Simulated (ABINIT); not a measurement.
RbH (Fm-3m), treated twice.

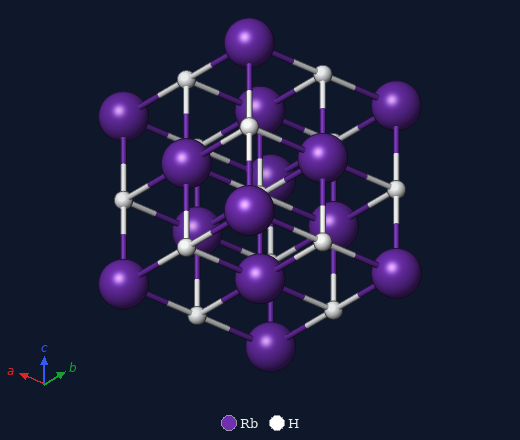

The structure (rubidium purple, hydrogen white). Some periodic images of atoms are drawn too.

The database entry behind the starting cell differs from later determinations by our own check (0.1 to 0.3 % short, probably kX units), so it need not match the best structure at ambient conditions.

Symmetry: Fm-3m, No. 225, cubic system. The conventional cell has a = 6.037 Å, b = 6.037 Å, c = 6.037 Å, α = 90.00°, β = 90.00°, γ = 90.00°. Rb has 6 H at 3.02 Å nearest. Nearest to H lie 6 Rb at 3.02 Å. Farther neighbours are not listed.

```
Rb H
1.0
     0.00000    3.01850    3.01850
     3.01850    0.00000    3.01850
     3.01850    3.01850    0.00000
Rb H
1 1
Direct
  0.00000 0.00000 0.00000
  0.50000 0.50000 0.50000
```

The cell and positions come from the Crystallography Open Database and are kept as given unless a step says otherwise.

The first (ABINIT, G0W0 on LDA, norm-conserving files, 4×4×4 mesh, 36 bands, screening to 87.1 eV, Godby-Needs plasmon pole) moved the gap on the mesh from 2.54 eV to 4.94 eV.

What gap does the second give (ABINIT, QSGW on LDA, norm-conserving files, 4×4×4 mesh, 36 bands, screening to 87.1 eV, Godby-Needs plasmon pole, carried to self-consistency)?

6.21 eV, that is +1.27 eV from the first. Updating levels and orbitals weakens the screening, and without vertex terms the gap overshoots.

In the updated screening the q = 0 part is built from Kohn-Sham bands under a rigid shift, the other q from the quasiparticle levels.

The many-body steps are scalar-relativistic: spin-orbit coupling is not in them.

Wall times in the study that this comes from, which may hold more runs than are used here (ABINIT, LDA, RbH, 2 atoms, cutoff 31 Ha), all on 4 MPI ranks of Intel Xeon Platinum 8488C (Sapphire Rapids), shared host:

| run | k-mesh | bands | screening cutoff | frequencies | runs | wall time |
| --- | --- | --- | --- | --- | --- | --- |
| SCF | 6×6×6 | – | – | – | 1 | 5.2 s |
| states at fixed density | 4×4×4 | 40 | – | – | 1 | 5.9 s |
| screening | 4×4×4 | 36 | 3.2 Ha | plasmon pole | 1 | 4.4 s |
| G0W0 self-energy | 4×4×4 | 36 | 3.2 Ha | plasmon pole | 1 | 3.5 s |
| QSGW self-energy, one cycle | 4×4×4 | 36 | 3.2 Ha | plasmon pole | 9 | 32 to 34 s each |
| screening, one cycle | 4×4×4 | 36 | 3.2 Ha | plasmon pole | 16 | 2.2 to 4.6 s each |

Each time is that of one step. Some steps read the files of earlier runs, which need not all be listed here.

[Paths, hosts, dates, memory and timing lines, banners, echoed tables and standing remarks are left out of the program output.]

[Logs are printed without paths, hosts, clocks, repeated set-up lines and the standing remarks that a program may print on its own settings, such as how far it seeks lower states.]

[Runs of the session that timed out or met a known fault of the program may be left out.]

[Hosts, paths, dates, database ids (printed as entryN), source tags and the programs' standing remarks are cut or masked in the printed files.]

[G0W0 gaps are taken among the corrected bands and points alone; a level outside them can change the order at an edge.]

[Where the unnamed code stands beside ABINIT at settings called matched, ABINIT's density can come from a denser mesh and the files from another edition; pairs whose starting gaps differed by over 0.03 eV were left out, so agreement reads better than it is.]
